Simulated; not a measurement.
## W_C in C (Fd-3m), charge −1

Aim: the structure, spin and electronic states of W_C in C (Fd-3m) with charge −1. The model is a cell of 128 host atoms with 1 C taken out and 1 W put in.

Calculated with an electronic-structure code; plane-wave PAW DFT, PBEsol; relaxation and single points of a defect supercell at fixed charge in a uniform background.

### 1. Set-up

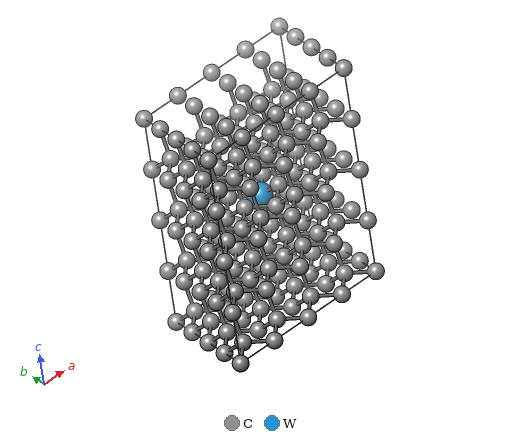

The cell as given, slightly off an axis (carbon grey, tungsten blue). Bonds to atoms that aren't drawn are left out. Some periodic images of atoms are drawn too.

The cell holds 128 atoms: 127 C and 1 W. Cell: a = 10.052 Å, b = 10.052 Å, c = 10.052 Å, α = 60.0°, β = 60.0°, γ = 60.0°. It derives from C (space group Fd-3m). Nearest the centre at fractional (0.500, 0.500, 0.500): W85 at 0.00 Å, C86 at 1.54 Å, C54 at 1.54 Å, C78 at 1.54 Å, C84 at 1.54 Å, C53 at 2.51 Å, C55 at 2.51 Å, C83 at 2.51 Å. The cell carries charge −1.

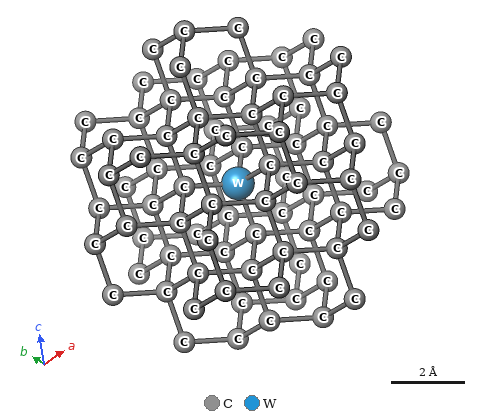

The atoms within 5 Å of the centre.

The host's dielectric constants go in as inputs: 5.87 for the electrons alone, 5.87 with the ions, from a response run on this crystal (DFPT, PBEsol) at that run's own cell.

The cell's shortest repeat is 10.1 Å.

The run is spin-polarised, with the moment locked to 1 μB.

### 2. Relaxing the atoms, PBEsol

Random displacements of about 0.05 Å break the site symmetry at the start, so that the relaxation can reach a distorted minimum if there is one. Forces are taken at one point at (¼, ¼, ¼). The cell holds 1 electron more than the neutral one, with a uniform background that keeps it neutral on the whole. The electron count is odd, so at least one spin is unpaired; this run locks the moment at 1 μB.

File qm1_M1.relax/input.yaml:

```yaml
crystal:
  lattice:
    - [0.0, 1.77688093, 1.77688093]
    - [1.77688093, 0.0, 1.77688093]
    - [1.77688093, 1.77688093, 0.0]
  atoms:
    - { symbol: C, position: [0.0, 0.0, 0.0] }
    - { symbol: C, position: [0.25, 0.25, 0.25] }
  supercell: [4, 4, 4]
  defects: [{ substitution: { at: 84, symbol: W } }]
total_charge: -1
basis:
  ecutwfc: 420
  xc_grid: 2
hamiltonian:
  xc: pbesol
  pseudopotentials: { kind: paw, paw: { folder: soft_1 }, xc_functional: pbe }
kpoints:
  mp_grid: { grid: [1, 1, 1], shift: [0.25, 0.25, 0.25] }
magnetization:
  spin_polarized: true
  initial_magnetization: 1
  spin_locking: { lock_magnetization: hard }
scf:
  occupations: { method: fixed }
  max_iter: 100
output:
  forces: true
  charged_corrections: { epsilon: 5.87, static_epsilon: 5.87 }
relax:
  f_tol: 0.02
  max_steps: 80
  random_displacement: { amplitude: 0.05, seed: 1999 }
checkpoint:
  write: "../qm1_M1.relax.run"
  compress: false
  write_wavefunctions: true
  write_every: 100000
```

On the command line:

```sh
dft run input.yaml --threads 4 --pin off --max-ram 7536MiB --backend cpu --events-out ev --progress --plain --runs-dir out
```

Numbers of over 12 decimals in the logs are rounded to 6 here.

The log of the run:

```text
[... repeated set-up lines and file paths are left out, and long positions are rounded to six places ...]
Engine: dft, aarch64-unknown-linux-gnu
Pseudopotentials: kind: paw
Pseudopotential: C, paw, valence charge 4, recommended cutoff 420 eV (normal), soft_1/C.paw
Pseudopotential: W, paw, valence charge 14, recommended cutoff 420 eV (normal), soft_1/W.paw
Functional definition: PBEsol
  exchange = pbesol_x
  correlation = pbesol_c
Crystal: 128 atoms, lattice volume = 718.100 Å³
Basis set: ecut = 420 eV, 14163 PW (Γ), exchange–correlation on 144×144×144 points (8 copies of the dense FFT grid, shifted against one another)
Bands: 390, of which v1, the nominal top of the filled ones, is band 262 counted from 1 (261 counted from 0)
Symmetry: 1 space group operations
k-points: 1
Non-local potential: C, projectors of the file, l = 0: 2, l = 1: 2, l = 2: 1
Non-local potential: W, projectors of the file, l = 0: 3, l = 1: 2, l = 2: 2, l = 3: 1
PAW form: soft (Blöchl's): semilocal exchange-correlation on the pseudo side does not see the compensation charge
PAW frozen core: C, regenerated for the run's functional, and the local potential with it (the file was generated under x = pbe(κ = 0.804, μ = 0.219515), c = pbe(β = 0.066725))
PAW frozen core: W, regenerated for the run's functional, and the local potential with it (the file was generated under x = pbe(κ = 0.804, μ = 0.219515), c = pbe(β = 0.066725))
PAW one-centre angular grid: C, 110 points (default); XC on 64 Gauss nodes
PAW one-centre angular grid: W, 590 points (default); XC on 64 Gauss nodes
Initial density: superposition of atomic densities (chi_scale 0.1, normalization cell)
Starting moments: Σ|m| = 1 μB on 128 of 128 sites
Initial wavefunctions: pseudopotential atomic-orbital guess
Functional: x = pbesol(κ = 0.804, μ = 0.123457), c = pbesol(β = 0.046)
SCF iter   1: F=—  HF=-41572.805476 eV  |F-HF|=—  |Δ(HF+E_count)|=         —  Δρ=7.30e-2 (↑7.30e-2 ↓7.27e-2)  dr2=1.21e2  dr2_m=1.29e-1  M=1.000 μB ∫|m|=1.004 μB  β_m=0.30  ethr=3.10e-3  ⟨swp⟩=4.0  Hψ=2636  notcnv=0  defer=240
preconditioner: auto → Resta (q_TF=auto, 2.588 Å⁻¹)  ε∞=4.4  [insulator: Δε(μ)=0.018 eV  Ē_g=17.153 eV  n_scr=180 (ndim 8)  ℏωp=31.4 eV  f_vac=0.000  ε∞_Penn≈4.4]
spin=Collinear: Resta preconditioning applied to the charge; magnetization (m = ρ↑ − ρ↓) channel mixes plain (no charge-response kernel on spin).
SCF iter   2: F=—  HF=-41551.057525 eV  |F-HF|=—  |Δ(HF+E_count)|=    2.17e1  Δρ=5.25e-2 (↑5.23e-2 ↓5.25e-2)  dr2=5.98e1  dr2_m=1.13e-1  M=1.000 μB ∫|m|=1.012 μB  β_m=0.65  ethr=3.10e-3  ⟨swp⟩=3.5  Hψ=1399  notcnv=0  defer=239
SCF iter   3: F=—  HF=-41528.981760 eV  |F-HF|=—  |Δ(HF+E_count)|=    2.21e1  Δρ=1.91e-2 (↑5.88e-3 ↓1.91e-2)  dr2=2.58e0  dr2_m=4.77e-1  M=1.000 μB ∫|m|=1.104 μB  β_m=0.59  ethr=3.10e-3  ⟨swp⟩=3.0  Hψ=1343  notcnv=0  defer=251
SCF iter   4: F=—  HF=-41528.669334 eV  |F-HF|=—  |Δ(HF+E_count)|=   3.12e-1  Δρ=6.85e-3 (↑2.93e-3 ↓6.85e-3)  dr2=3.14e-1  dr2_m=6.16e-2  M=1.000 μB ∫|m|=1.089 μB  β_m=0.75  ethr=4.93e-4  ⟨swp⟩=2.0  Hψ=1323  notcnv=0  defer=253
SCF iter   5: F=—  HF=-41528.748602 eV  |F-HF|=—  |Δ(HF+E_count)|=   7.93e-2  Δρ=7.64e-3 (↑1.12e-3 ↓7.64e-3)  dr2=3.52e-1  dr2_m=8.64e-2  M=1.000 μB ∫|m|=1.095 μB  β_m=0.58  ethr=6.01e-5  ⟨swp⟩=3.0  Hψ=1073  notcnv=0  defer=253
SCF iter   6: F=—  HF=-41528.729431 eV  |F-HF|=—  |Δ(HF+E_count)|=   1.92e-2  Δρ=1.80e-3 (↑6.58e-4 ↓1.80e-3)  dr2=2.22e-2  dr2_m=3.95e-3  M=1.000 μB ∫|m|=1.096 μB  β_m=0.73  ethr=6.01e-5  ⟨swp⟩=2.0  Hψ=811  notcnv=0  defer=253
SCF iter   7: F=—  HF=-41528.731750 eV  |F-HF|=—  |Δ(HF+E_count)|=   2.32e-3  Δρ=1.60e-3 (↑2.08e-4 ↓1.60e-3)  dr2=1.27e-2  dr2_m=4.09e-3  M=1.000 μB ∫|m|=1.091 μB  β_m=0.66  ethr=4.24e-6  ⟨swp⟩=2.5  Hψ=1197  notcnv=0  defer=253
SCF iter   8: F=—  HF=-41528.731827 eV  |F-HF|=—  |Δ(HF+E_count)|=   7.73e-5  Δρ=5.70e-4 (↑6.59e-5 ↓5.70e-4)  dr2=1.65e-3  dr2_m=5.29e-4  M=1.000 μB ∫|m|=1.092 μB  β_m=0.83  ethr=2.42e-6  ⟨swp⟩=2.5  Hψ=1066  notcnv=0  defer=240
SCF iter   9: F=—  HF=-41528.731172 eV  |F-HF|=—  |Δ(HF+E_count)|=   6.55e-4  Δρ=1.33e-4 (↑1.60e-5 ↓1.33e-4)  dr2=9.61e-5  dr2_m=2.95e-5  M=1.000 μB ∫|m|=1.093 μB  β_m=0.82  ethr=3.15e-7  ⟨swp⟩=2.5  Hψ=925  notcnv=0  defer=239
SCF iter  10: F=—  HF=-41528.731170 eV  |F-HF|=—  |Δ(HF+E_count)|=   1.87e-6  Δρ=2.68e-5 (↑3.70e-6 ↓2.68e-5)  dr2=4.18e-6  dr2_m=1.24e-6  M=1.000 μB ∫|m|=1.092 μB  β_m=0.85  ethr=1.91e-9  ⟨swp⟩=2.5  Hψ=2375  notcnv=0
SCF iter  11: F=—  HF=-41528.731170 eV  |F-HF|=—  |Δ(HF+E_count)|=   9.78e-8  Δρ=8.83e-6 (↑1.12e-6 ↓8.83e-6)  dr2=4.28e-7  dr2_m=1.34e-7  M=1.000 μB ∫|m|=1.092 μB  β_m=0.86  ethr=8.00e-10  ⟨swp⟩=3.5  Hψ=1583  notcnv=0
SCF iter  12: F=-41528.731170 eV  HF=-41528.731170 eV  |F-HF|=1.56e-8  |Δ(HF+E_count)|=   6.67e-9  Δρ=2.46e-6 (↑4.31e-7 ↓2.46e-6)  dr2=3.50e-8  dr2_m=1.01e-8  M=1.000 μB ∫|m|=1.092 μB  ethr=8.18e-11  ⟨swp⟩=2.5  Hψ=1313  notcnv=0
SCF 1 converged in 12 iterations: F = -41528.731170 eV  dr2 = 3.50e-8
  greatest PAW one-centre occupation: 1.001 electrons in one spin orbital (limit 2), on the W atom at site 84 (counted from 0), in its partial waves of l = 1
relax step   1: F+E_penalty+E_count = -41528.73117036 eV  Δ(F+E_penalty+E_count) = +0.000e0 eV  max|allowed force component| = 2.002e1 eV/Å  Δτ_max = 0.0000 Å  (12 SCF iters, dr2 threshold 1.00e-5 eV, accepted)
[... the SCF cycles and remarks between the steps are left out from here to the last step ...]
relax step   2: F+E_penalty+E_count = -41546.63745272 eV  Δ(F+E_penalty+E_count) = -1.791e1 eV  max|allowed force component| = 6.433e0 eV/Å  Δτ_max = 0.1950 Å  (10 SCF iters, dr2 threshold 1.00e-4 eV, accepted)
relax step   3: F+E_penalty+E_count = -41550.12015707 eV  Δ(F+E_penalty+E_count) = -3.483e0 eV  max|allowed force component| = 3.610e-1 eV/Å  Δτ_max = 0.1473 Å  (7 SCF iters, dr2 threshold 1.00e-4 eV, accepted)
relax step   4: F+E_penalty+E_count = -41550.10471164 eV  Δ(F+E_penalty+E_count) = +1.545e-2 eV  max|allowed force component| = 7.369e-1 eV/Å  Δτ_max = 0.0502 Å  (6 SCF iters, dr2 threshold 8.14e-6 eV, rejected (line search))
relax step   5: F+E_penalty+E_count = -41550.15281844 eV  Δ(F+E_penalty+E_count) = -3.266e-2 eV  max|allowed force component| = 6.390e-2 eV/Å  Δτ_max = 0.0141 Å  (9 SCF iters, accepted)
relax step   6: F+E_penalty+E_count = -41550.15275916 eV  Δ(F+E_penalty+E_count) = +5.928e-5 eV  max|allowed force component| = 8.073e-2 eV/Å  Δτ_max = 0.0082 Å  (8 SCF iters, rejected (line search))
relax step   7: F+E_penalty+E_count = -41550.15413754 eV  Δ(F+E_penalty+E_count) = -1.319e-3 eV  max|allowed force component| = 8.442e-3 eV/Å  Δτ_max = 0.0040 Å  (6 SCF iters, accepted)
relax step   8: F+E_penalty+E_count = -41550.15415130 eV  Δ(F+E_penalty+E_count) = -1.376e-5 eV  max|allowed force component| = 3.542e-3 eV/Å  Δτ_max = 0.0007 Å  (7 SCF iters, accepted)
SCF iter   1: F=—  HF=-41550.154154 eV  |F-HF|=—  |Δ(HF+E_count)|=         —  Δρ=2.53e-5 (↑1.01e-5 ↓2.53e-5)  dr2=3.68e-6  dr2_m=9.93e-7  M=1.000 μB ∫|m|=1.122 μB  β_m=0.30  ethr=3.95e-9  ⟨swp⟩=5.0  Hψ=2008  notcnv=0  defer=244
SCF iter   2: F=—  HF=-41550.154154 eV  |F-HF|=—  |Δ(HF+E_count)|=   2.28e-7  Δρ=1.55e-5 (↑7.19e-6 ↓1.55e-5)  dr2=1.39e-6  dr2_m=3.91e-7  M=1.000 μB ∫|m|=1.122 μB  β_m=0.54  ethr=7.03e-10  ⟨swp⟩=2.0  Hψ=1061  notcnv=0  defer=244
iter 3 did not close the SCF: its close was put off for a magnetic moment that had not settled (scf_convergence_deferred on its scf_iter line)
SCF iter   3: F=-41550.154154 eV  HF=-41550.154154 eV  |F-HF|=5.08e-9  |Δ(HF+E_count)|=   6.64e-8  Δρ=4.41e-6 (↑1.66e-6 ↓4.41e-6)  dr2=9.21e-8  dr2_m=3.93e-8  M=1.000 μB ∫|m|=1.122 μB  β_m=0.61  ethr=1.91e-11  ⟨swp⟩=3.0  Hψ=2377  notcnv=0
iter 4 did not close the SCF: its close was put off for a magnetic moment that had not settled (scf_convergence_deferred on its scf_iter line)
SCF iter   4: F=-41550.154154 eV  HF=-41550.154154 eV  |F-HF|=1.75e-9  |Δ(HF+E_count)|=   1.82e-8  Δρ=2.19e-6 (↑4.63e-7 ↓2.19e-6)  dr2=2.18e-8  dr2_m=9.78e-9  M=1.000 μB ∫|m|=1.122 μB  β_m=0.80  ethr=1.76e-11  ⟨swp⟩=2.0  Hψ=1854  notcnv=0
iter 5 did not close the SCF: its close was put off for a magnetic moment that had not settled (scf_convergence_deferred on its scf_iter line)
SCF iter   5: F=-41550.154154 eV  HF=-41550.154154 eV  |F-HF|=1.80e-9  |Δ(HF+E_count)|=   4.95e-9  Δρ=1.14e-6 (↑1.52e-7 ↓1.14e-6)  dr2=6.60e-9  dr2_m=2.32e-9  M=1.000 μB ∫|m|=1.122 μB  β_m=0.90  ethr=4.17e-12  ⟨swp⟩=1.0  Hψ=1849  notcnv=0
SCF iter   6: F=-41550.154154 eV  HF=-41550.154154 eV  |F-HF|=6.55e-11  |Δ(HF+E_count)|=  2.47e-10  Δρ=1.43e-7 (↑4.20e-8 ↓1.43e-7)  dr2=1.55e-10  dr2_m=3.39e-11  M=1.000 μB ∫|m|=1.122 μB  ethr=1.26e-12  ⟨swp⟩=1.0  Hψ=1852  notcnv=0
SCF 9 converged in 6 iterations: F = -41550.154154 eV  dr2 = 1.55e-10
relax step   9: F+E_penalty+E_count = -41550.15415412 eV  Δ(F+E_penalty+E_count) = -2.825e-6 eV  max|allowed force component| = 2.357e-3 eV/Å  Δτ_max = 0.0003 Å  (6 SCF iters, accepted)
NSCF: frozen V_eff on 1 k-points
the band table was solved once a step of the walk had ended and its energy, with any forces and stress, was formed, with the checks that follow a solve (3688 applications of the Hamiltonian). They found nothing against the state; [...]
SCF converged after 6 iterations
Stability checked in part: among states of this total moment the steps that led to this state did not find it unstable. No probe was made; neither looks for a lower state of another moment (fixed_total_moment; see scf.lower_state_search)
Magnetization: 1.0000 μB (262.0000 up, 261.0000 down)
Absolute magnetization: 1.1230 μB (∫|ρ↑−ρ↓|, with the PAW one-centre terms)
Spin contamination: 0.0031 ħ² per cell (⟨S²⟩ above its minimum at these occupations)
Per-site moments (μB) at R_I (Å): [(-4.979552000211113e-7, 0.634473), (-4.0482936861883776e-5, 0.634021), (-3.3017297185622003e-5, 0.634026), [... 125 left out ...]
Free energy (F): -41550.154154 eV
Harris-Foulkes:  -41550.154154 eV  (|F-HF|=6.55e-11)
Internal energy: -41550.154154 eV  (E = F + TS)
E sigma→0 (E₀):  -41550.154154 eV
Fermi energy:    17.056375 (↑ 16.825370, ↓ 17.056375) eV
--- Per-component energies (eV) ---
  E_band       = 2300.658659
  E_kinetic    = 11969.083110
  E_local      = -7776.678156  (includes V_loc(G=0)·N_el)
  E_nonlocal   = 2909.816947
  E_hartree    = 2054.662611
  E_xc         = -6326.213428
  E_vxc        = -7741.204253  (∫ρ·V_xc dr)
  E_paw        = -20664.043513  (= ΣΔE_a)
  E_vpaw       = -1169.686925  (= ΣTr[D̂ρ^β])
  E_aug_tail   = 0.002755  (compensation charges beyond the density's cutoff)
  E_ewald      = -23719.686101
  E_core_change = 2.901620  (= ΣΔE_core)
  E_smearing   = -0.000000  (= −TS)
  E_closure    = 0.000000  (closes the sum)
  E_deformation_potential = -22.309703  (in the stress; not in F)
  Σ components = -41550.154154   (vs F -41550.154154, Δ=0.00e0)
--- Forces (eV/Å), atoms counted from 1 ---
  atom   1  C     -0.00017614    -0.00002152    -0.00008212
  atom   2  C     -0.00018891     0.00002729     0.00007884
  [... 50 atoms left out ...]
  atom  53  C      0.00005674     0.00015967     0.00035604
  atom  54  C     -0.00036704     0.00235688     0.00018706
  atom  55  C      0.00002975    -0.00129217     0.00014335
  [... 5 atoms left out ...]
  atom  61  C      0.00152407    -0.00172201    -0.00115195
  [... 16 atoms left out ...]
  atom  78  C      0.00121220    -0.00054906    -0.00049546
  atom  79  C      0.00015949    -0.00018495     0.00015455
  [... 4 atoms left out ...]
  atom  84  C     -0.00175700    -0.00104086     0.00074001
  atom  85  W     -0.00042445     0.00001143     0.00096939
  atom  86  C     -0.00019175     0.00061011    -0.00026296
  atom  87  C      0.00021950     0.00004261     0.00037303
  [... 41 atoms left out ...]
  max |Σ_I F_I| component: 2.44e-6 eV/Å
--- Charged-cell corrections in eV (Makov–Payne, q = -1.000 e, ε = 5.870) ---
  F (periodic)     = -41550.154154  (uncorrected; the corrections below are reported, never added to it)
  E_corr1          = +0.395605  (monopole, q²α_M/2εL)
  F Makov-Payne    = -41549.758549  (F + E_corr1; no measured alignment; for a localised charge, not one spread in a band: unchecked)
  no potential alignment in this run, which stands beside a crystal: run the host's input off dft write-host-input, and read the two finished runs by dft place-levels (neither reads a slab, a wire or a sheet, whose cell leaves a vacuum)
--- Band table (eV) ---
  k-point 0 ↑: bands = ["-56.0318", "-21.4175", "-20.8599", "-20.8417", [... 382 left out ...] "24.6982", "24.8153", "24.8227", "24.8239"]
  k-point 0 ↓: bands = ["-55.7475", "-20.8075", "-20.5887", "-20.5857", [... 382 left out ...] "24.7033", "24.8260", "24.8280", "24.8324"]
--- Relaxed structure (9 steps of the walk, 7 accepted, 0 SCFs on fresh bases) ---
  F+E_penalty+E_count = -41550.15415412 eV   max|allowed force component| = 2.357e-3 eV/Å
  atoms:
    - { symbol: C, position: [-7.3279903114483e-5, -8.32410380800494e-5, -0.000326] }
    - { symbol: C, position: [0.062418, 0.062604, 0.062168] }
    [... 50 atoms left out ...]
    - { symbol: C, position: [0.241392, 0.501911, 0.500708] }
    - { symbol: C, position: [0.273592, 0.575223, 0.574787] }
    - { symbol: C, position: [0.243935, 0.500749, 0.753578] }
    [... 5 atoms left out ...]
    - { symbol: C, position: [0.242104, 0.754990, 0.500443] }
    [... 16 atoms left out ...]
    - { symbol: C, position: [0.575280, 0.275327, 0.575022] }
    - { symbol: C, position: [0.501731, 0.242282, 0.754631] }
    [... 4 atoms left out ...]
    - { symbol: C, position: [0.575031, 0.575211, 0.273397] }
    - { symbol: W, position: [0.499317, 0.501767, 0.499134] }
    - { symbol: C, position: [0.575781, 0.574834, 0.575520] }
    - { symbol: C, position: [0.502192, 0.500863, 0.754950] }
    [... 41 atoms left out ...]
```

It took 4.8 min on 4 threads of Arm Neoverse V2, shared host; peak memory 3.4 GiB; 19 min of CPU time.

Relaxation path:

```
step  energy less that of the first step (eV)  largest force component (eV/Å)
   1                                   0.0000                         20.0214
   2                                 -17.9063                          6.4327
   3                                 -21.3890                          0.3610
   4                                 -21.3735                          0.7369
   5                                 -21.4216                          0.0639
   6                                 -21.4216                          0.0807
   7                                 -21.4230                          0.0084
   8                                 -21.4230                          0.0035
   9                                 -21.4230                          0.0024
```

Relaxation steps 4, 6 were tried and not accepted.

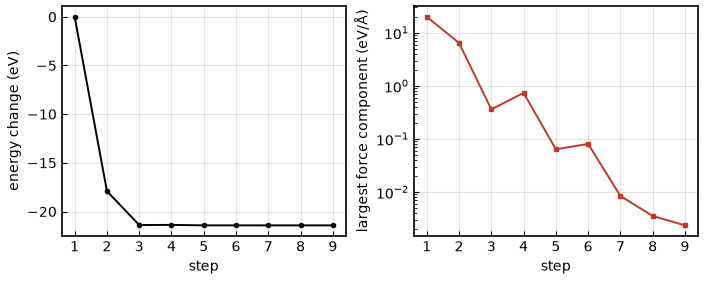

Energy and largest force along the relaxation.

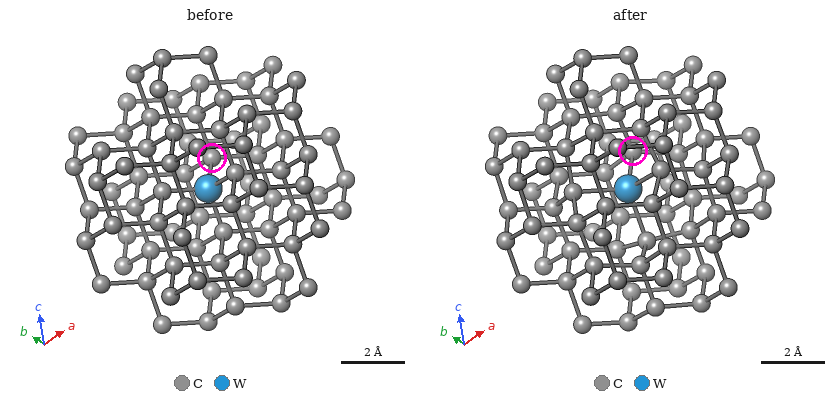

Before and after: the atoms that start within 5 Å of the centre. C86, which moves most, is ringed if it is among them.

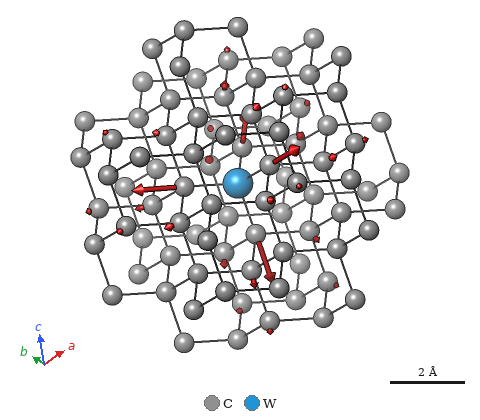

Displacements in the relaxation from the typed sites near the centre, exaggerated, the mean shift taken out; the longest in the cell stands for 0.32 Å.

The atoms that moved most (Å, from the sites as typed, ahead of the random displacement, the mean shift of all atoms taken out):

```
atom      dx      dy      dz  length
 C86   0.182   0.189   0.183   0.320
 C54   0.180  -0.187  -0.186   0.319
 C84  -0.185  -0.186   0.180   0.318
 C78  -0.173   0.182  -0.173   0.305
 C53   0.021  -0.054  -0.047   0.074
 C83  -0.047  -0.054   0.021   0.074
C117   0.022   0.053   0.044   0.072
 C87   0.044   0.053   0.022   0.072
```

The largest force component ends at 0.0024 eV/Å, within the tolerance of 0.02 eV/Å. The energy fell by 21.42 eV, counted from the randomly displaced start.

Neighbours of W85 at the end:

```
atom  distance (Å)
 C54         1.853
 C84         1.853
 C86         1.854
 C78         1.858
 C93         2.555
 C55         2.562
C115         2.563
 C61         2.566
 C91         2.566
 C77         2.574
 C87         2.581
C117         2.582
 C53         2.584
 C83         2.584
 C79         2.588
C109         2.589
```

(Part 1 of 2 ends here.)

[Logs are printed without paths, hosts, clocks, repeated set-up lines and the standing remarks that a program may print on its own settings, such as how far it seeks lower states.]

[Hosts, paths, dates, database ids (printed as entryN), source tags and the programs' standing remarks are cut or masked in the printed files.]

[A defect's name tells the site on which it was built; relaxed atoms can leave that site.]

[For some hosts the program warned that the k-mesh of the response run may be too coarse for force constants and the static dielectric constant; such warnings are not shown here.]
